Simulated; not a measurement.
# C3H4AlNO: one molecule under many settings

How do the results and run time of C3H4AlNO respond when the settings are drawn wide?

Program: an electronic-structure code, Gaussian basis. Level of theory: the settings change from run to run. These are calculated values, not measurements.

### Step 1. The molecule

The structure was relaxed beforehand with PBE0-D4 in a triple-zeta def2 set.

SMILES `C=[N][Al]1[O][C]1=C`, 10 atoms, charge 0, spin multiplicity 1.

Atoms are counted from 1 here; the program's logs count them from 0.

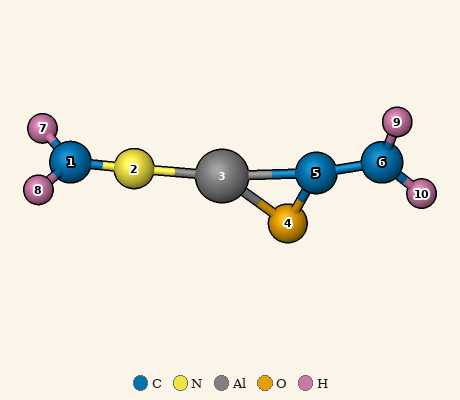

The geometry (carbon blue, nitrogen yellow, aluminium grey, oxygen amber, hydrogen pink); atoms are numbered from 1 in the order of the file.

### Step 2. RPA/6-31G*

Options: charge +1, multiplicity 2, coordinates scaled by 1.05, correlated electrons set to outside_noble_gas.

File in.yaml:

```yaml
crystal:
  periodic: [false, false, false]
  atoms:
    - {symbol: C, position_ang: [1.053530, -2.893560, -1.182901]}
    - {symbol: N, position_ang: [0.614504, -1.722952, -0.802266]}
    - {symbol: Al, position_ang: [0.028851, -0.113154, -0.229125]}
    - {symbol: O, position_ang: [-0.651348, 1.452466, -0.833109]}
    - {symbol: C, position_ang: [-0.538552, 1.514227, 0.652408]}
    - {symbol: C, position_ang: [-0.884503, 2.573381, 1.477615]}
    - {symbol: H, position_ang: [0.359059, -3.811085, -1.282069]}
    - {symbol: H, position_ang: [2.162248, -3.082161, -1.445900]}
    - {symbol: H, position_ang: [-0.746851, 2.488893, 2.601766]}
    - {symbol: H, position_ang: [-1.309787, 3.540081, 1.046731]}
basis:
  gaussian: {orbitals: "6-31G*"}
total_charge: 1
magnetization: {spin_polarized: true, initial_magnetization: 1}
hamiltonian: {xc: {name: PBE}}
correlation: {method: rpa, electrons: outside_noble_gas}
```

On the command line:

```console
$ dft run in.yaml --threads 4 --pin off --events-out ev --progress --plain --max-ram 10444MiB
```

Standard output:

```text
Functional definition: PBE
  name "PBE"
  cite "Perdew, Burke & Ernzerhof, Phys. Rev. Lett. 77, 3865 (1996) doi:10.1103/PhysRevLett.77.3865"
  parent pbe
  parameter kappa = 0.804
  parameter beta = 0.06672455060314922
  exchange = pbe_x(kappa = kappa, mu = beta*pi^2/3)
  correlation = pbe_c(beta = beta)
989 factors; integrals over basis functions are off by at most 8.1e-4 eV
mean field evaluation 1: about -13262.4152 eV, gradient 7.1e1 eV
mean field evaluation 2: about -13262.4048 eV, gradient 7.1e1 eV
mean field evaluation 4: about -13246.0169 eV, gradient 7.9e1 eV
mean field evaluation 8: about -13287.2589 eV, gradient 4.2e0 eV
mean field evaluation 16: about -13288.1861 eV, gradient 2.3e-6 eV
mean field evaluation 32: about -13288.1778 eV, gradient 6.4e-1 eV
mean field evaluation 64: about -13242.6229 eV, gradient 5.1e1 eV
mean field -13288.18605857 eV, -488.3318305963 hartree, gradient 2.3e-6 eV, S^2 0.755987; 3 other end points of the search recorded, 0 dependent functions left out
10 core orbitals not correlated: weight in the atoms' cores, before any rotation towards them, 1.000 or more for the frozen orbitals, at most 0.000 for the correlated occupied ones
reference -13243.75729312 eV, -486.6991035812 hartree; 15, 14 occupied and 77, 78 virtual orbitals, 989 factors
Total energy: -13277.50606934 eV, -487.9393482315 hartree
```

It took 3.2 s on 4 threads of Intel Xeon 6975P-C, shared host; peak memory 0.26 GiB.

⟨S²⟩ 0.756.

### Step 3. r2SCANh/6-31G

Options: D3(BJ) with three-body dispersion, relativity set to none.

File in.yaml:

```yaml
crystal:
  periodic: [false, false, false]
  atoms:
    - {symbol: C, position_ang: [1.003362, -2.755771, -1.126572]}
    - {symbol: N, position_ang: [0.585242, -1.640907, -0.764063]}
    - {symbol: Al, position_ang: [0.027477, -0.107766, -0.218215]}
    - {symbol: O, position_ang: [-0.620331, 1.383301, -0.793437]}
    - {symbol: C, position_ang: [-0.512907, 1.442120, 0.621341]}
    - {symbol: C, position_ang: [-0.842384, 2.450839, 1.407252]}
    - {symbol: H, position_ang: [0.341961, -3.629604, -1.221018]}
    - {symbol: H, position_ang: [2.059283, -2.935392, -1.377047]}
    - {symbol: H, position_ang: [-0.711286, 2.370374, 2.477872]}
    - {symbol: H, position_ang: [-1.247416, 3.371506, 0.996887]}
basis:
  gaussian: {orbitals: 6-31G}
hamiltonian: {xc: {name: r2SCANh}, dispersion: d3bjatm, pseudopotentials: {relativity: none}}
```

The command is unchanged.

Standard output, cut to the lines that bear on the results:

```text
Functional definition: r2SCANh
  name "r2SCANh"
  cite "Bursch, Neugebauer, Ehlert & Grimme, J. Chem. Phys. 156, 134105 (2022) doi:10.1063/5.0086040"
  cite "Furness, Kaplan, Ning, Perdew & Sun, J. Phys. Chem. Lett. 11, 8208 (2020) doi:10.1021/acs.jpclett.0c02405"
  cite "Furness, Kaplan, Ning, Perdew & Sun, J. Phys. Chem. Lett. 11, 9248 (2020) doi:10.1021/acs.jpclett.0c03077"
  parent r2scan
[...]
854 factors; integrals over basis functions are off by at most 2.6e-4 eV
[...]
mean field -13300.26669665 eV, -488.7757858573 hartree, gradient 2.6e-5 eV, S^2 0.000000; 0 other end points of the search recorded, 0 dependent functions left out
reference -13300.26670824 eV, -488.7757862832 hartree; 25, 25 occupied and 41, 41 virtual orbitals, 854 factors
Total energy: -13300.32302854 eV, -488.7778560162 hartree
```

It took 0.8 s on 4 threads of Intel Xeon 6975P-C, shared host.

### Step 4. r2SCAN50/def2-TZVP

Options: charge +1, multiplicity 2, restricted open-shell orbitals, coordinates scaled by 0.92, D4 dispersion, high accuracy.

File in.yaml:

```yaml
crystal:
  periodic: [false, false, false]
  atoms:
    - {symbol: C, position_ang: [0.923093, -2.535310, -1.036446]}
    - {symbol: N, position_ang: [0.538422, -1.509634, -0.702938]}
    - {symbol: Al, position_ang: [0.025279, -0.099144, -0.200757]}
    - {symbol: O, position_ang: [-0.570705, 1.272636, -0.729962]}
    - {symbol: C, position_ang: [-0.471874, 1.326751, 0.571633]}
    - {symbol: C, position_ang: [-0.774993, 2.254772, 1.294672]}
    - {symbol: H, position_ang: [0.314604, -3.339236, -1.123337]}
    - {symbol: H, position_ang: [1.894541, -2.700560, -1.266884]}
    - {symbol: H, position_ang: [-0.654383, 2.180744, 2.279642]}
    - {symbol: H, position_ang: [-1.147622, 3.101786, 0.917136]}
basis:
  gaussian: {orbitals: def2-TZVP}
total_charge: 1
magnetization: {spin_polarized: false, initial_magnetization: 1}
hamiltonian: {xc: {name: r2SCAN50}, dispersion: d4}
accuracy: high
output: {forces: true}
```

Launched as before.

Standard output, cut to the lines that bear on the results:

```text
Functional definition: r2SCAN50
  name "r2SCAN50"
  cite "Bursch, Neugebauer, Ehlert & Grimme, J. Chem. Phys. 156, 134105 (2022) doi:10.1063/5.0086040"
  cite "Furness, Kaplan, Ning, Perdew & Sun, J. Phys. Chem. Lett. 11, 8208 (2020) doi:10.1021/acs.jpclett.0c02405"
  cite "Furness, Kaplan, Ning, Perdew & Sun, J. Phys. Chem. Lett. 11, 9248 (2020) doi:10.1021/acs.jpclett.0c03077"
  parent r2scan
[...]
3783 factors; integrals over basis functions are off by at most 1.5e-8 eV
[...]
mean field -13294.11528957 eV, -488.5497258167 hartree, gradient 1.5e-8 eV, S^2 0.750000; 4 other end points of the search recorded, 0 dependent functions left out
[...]
reference -13294.11529183 eV, -488.5497258997 hartree; 25, 24 occupied and 191, 192 virtual orbitals, 3783 factors
Total energy: -13294.17544317 eV, -488.5519364209 hartree
Atom 0 at     0.923093    -2.535310    -1.036446 Å, force     2.471301    -6.620669    -2.175779 eV/Å
Atom 1 at     0.538422    -1.509634    -0.702938 Å, force    -2.285808     6.066562     2.022973 eV/Å
Atom 2 at     0.025279    -0.099144    -0.200757 Å, force     1.911584    -4.606082     0.790514 eV/Å
Atom 3 at    -0.570705     1.272636    -0.729962 Å, force    -2.201218     5.168909    -1.508670 eV/Å
Atom 4 at    -0.471874     1.326751     0.571633 Å, force     2.388496    -7.257578    -5.459873 eV/Å
Atom 5 at    -0.774993     2.254772     1.294672 Å, force    -2.551250     7.535703     4.903053 eV/Å
Atom 6 at     0.314604    -3.339236    -1.123337 Å, force    -1.995655    -2.783708    -0.326842 eV/Å
Atom 7 at     1.894541    -2.700560    -1.266884 Å, force     3.280040    -0.649280    -0.805455 eV/Å
Atom 8 at    -0.654383     2.180744     2.279642 Å, force     0.402500    -0.134963     3.772737 eV/Å
Atom 9 at    -1.147622     3.101786     0.917136 Å, force    -1.419991     3.281106    -1.212657 eV/Å
Dipole moment:    -0.023737     0.186379     0.512532 e Å
```

Wall time 28 s (4 threads of Intel Xeon 6975P-C, shared host); peak memory 1.6 GiB.

Largest force 9.391 eV/Å.

### Step 5. PBE/def2-mTZVPP

Set apart from the defaults: charge +1, multiplicity 2, coordinates scaled by 0.92.

Changes to in.yaml since step 4:

```diff
@@ -14,7 +14,6 @@
 basis:
-  gaussian: {orbitals: def2-TZVP}
+  gaussian: {orbitals: def2-mTZVPP}
 total_charge: 1
-magnetization: {spin_polarized: false, initial_magnetization: 1}
-hamiltonian: {xc: {name: r2SCAN50}, dispersion: d4}
-accuracy: high
+magnetization: {spin_polarized: true, initial_magnetization: 1}
+hamiltonian: {xc: {name: PBE}}
 output: {forces: true}
```

The command is unchanged.

Standard output, cut to the lines that bear on the results:

```text
Functional definition: PBE
  name "PBE"
  cite "Perdew, Burke & Ernzerhof, Phys. Rev. Lett. 77, 3865 (1996) doi:10.1103/PhysRevLett.77.3865"
  parent pbe
[...]
1320 factors; their error is unknown
[...]
mean field -13287.85220049 eV, -488.3195615381 hartree, gradient 2.5e-6 eV, S^2 0.752951; 4 other end points of the search recorded, 0 dependent functions left out
[...]
reference -13287.85224271 eV, -488.3195630899 hartree; 25, 24 occupied and 122, 123 virtual orbitals, 1320 factors
Total energy: -13287.85224271 eV, -488.3195630899 hartree
Atom 0 at     0.923093    -2.535310    -1.036446 Å, force     2.457730    -6.574917    -2.147567 eV/Å
Atom 1 at     0.538422    -1.509634    -0.702938 Å, force    -1.826367     4.710170     1.253806 eV/Å
Atom 2 at     0.025279    -0.099144    -0.200757 Å, force     1.469593    -3.173479     2.093424 eV/Å
Atom 3 at    -0.570705     1.272636    -0.729962 Å, force    -2.542637     5.158848    -5.148813 eV/Å
Atom 4 at    -0.471874     1.326751     0.571633 Å, force     2.010732    -5.442934    -1.757636 eV/Å
Atom 5 at    -0.774993     2.254772     1.294672 Å, force    -1.966338     5.894884     4.160500 eV/Å
Atom 6 at     0.314604    -3.339236    -1.123337 Å, force    -2.368979    -3.346110    -0.391285 eV/Å
Atom 7 at     1.894541    -2.700560    -1.266884 Å, force     3.921920    -0.801812    -0.960864 eV/Å
Atom 8 at    -0.654383     2.180744     2.279642 Å, force     0.454254    -0.147100     4.325419 eV/Å
Atom 9 at    -1.147622     3.101786     0.917136 Å, force    -1.609906     3.722451    -1.426985 eV/Å
Dipole moment:     0.226033    -0.531059     0.126773 e Å
```

It took 4.8 s on 4 threads of Intel Xeon 6975P-C, shared host; peak memory 0.37 GiB.

Largest force 7.719 eV/Å, ⟨S²⟩ 0.753.

### Step 6. BHLYP/cc-pVTZ

This run has finite nuclei, D3(BJ) with three-body dispersion, relativity set to none.

File in.yaml:

```yaml
crystal:
  periodic: [false, false, false]
  atoms:
    - {symbol: C, position_ang: [1.003362, -2.755771, -1.126572]}
    - {symbol: N, position_ang: [0.585242, -1.640907, -0.764063]}
    - {symbol: Al, position_ang: [0.027477, -0.107766, -0.218215]}
    - {symbol: O, position_ang: [-0.620331, 1.383301, -0.793437]}
    - {symbol: C, position_ang: [-0.512907, 1.442120, 0.621341]}
    - {symbol: C, position_ang: [-0.842384, 2.450839, 1.407252]}
    - {symbol: H, position_ang: [0.341961, -3.629604, -1.221018]}
    - {symbol: H, position_ang: [2.059283, -2.935392, -1.377047]}
    - {symbol: H, position_ang: [-0.711286, 2.370374, 2.477872]}
    - {symbol: H, position_ang: [-1.247416, 3.371506, 0.996887]}
basis:
  gaussian: {orbitals: cc-pVTZ, nuclear_model: gaussian}
hamiltonian: {xc: {name: BHLYP}, dispersion: d3bjatm, pseudopotentials: {relativity: none}}
output: {forces: true}
```

The command is unchanged.

Standard output, cut to the lines that bear on the results:

```text
Functional definition: BHLYP
  name "BHLYP"
  cite "Becke, J. Chem. Phys. 98, 1372 (1993) doi:10.1063/1.464304"
  cite "Becke, Phys. Rev. A 38, 3098 (1988) doi:10.1103/PhysRevA.38.3098"
  cite "Lee, Yang & Parr, Phys. Rev. B 37, 785 (1988) doi:10.1103/PhysRevB.37.785"
[...]
1529 factors; their error is unknown
[...]
mean field -13307.40163232 eV, -489.0379899070 hartree, gradient 4.9e-5 eV, S^2 0.000000; 0 other end points of the search recorded, 0 dependent functions left out
[...]
reference -13307.40182907 eV, -489.0379971375 hartree; 25, 25 occupied and 215, 215 virtual orbitals, 1529 factors
Total energy: -13307.67547042 eV, -489.0480532714 hartree
Atom 0 at     1.003362    -2.755771    -1.126572 Å, force    -0.099116     0.261929     0.079095 eV/Å
Atom 1 at     0.585242    -1.640907    -0.764063 Å, force     0.182632    -0.468051    -0.091415 eV/Å
Atom 2 at     0.027477    -0.107766    -0.218215 Å, force    -0.060168     0.104569    -0.192870 eV/Å
Atom 3 at    -0.620331     1.383301    -0.793437 Å, force     0.095018    -0.174695     0.272573 eV/Å
Atom 4 at    -0.512907     1.442120     0.621341 Å, force    -0.125979     0.366788     0.218446 eV/Å
Atom 5 at    -0.842384     2.450839     1.407252 Å, force     0.054866    -0.179579    -0.180905 eV/Å
Atom 6 at     0.341961    -3.629604    -1.221018 Å, force     0.231312     0.304192     0.029809 eV/Å
Atom 7 at     2.059283    -2.935392    -1.377047 Å, force    -0.368566     0.061491     0.084396 eV/Å
Atom 8 at    -0.711286     2.370374     2.477872 Å, force    -0.041390     0.023013    -0.348517 eV/Å
Atom 9 at    -1.247416     3.371506     0.996887 Å, force     0.131389    -0.299658     0.129386 eV/Å
Dipole moment:     0.398981    -1.012007    -0.085358 e Å
```

It took 2.2 s on 4 threads of Intel Xeon 6975P-C, shared host; peak memory 0.66 GiB.

Largest force 0.511 eV/Å, dipole 5.24 D.

(Part 1 of 2 ends here.)
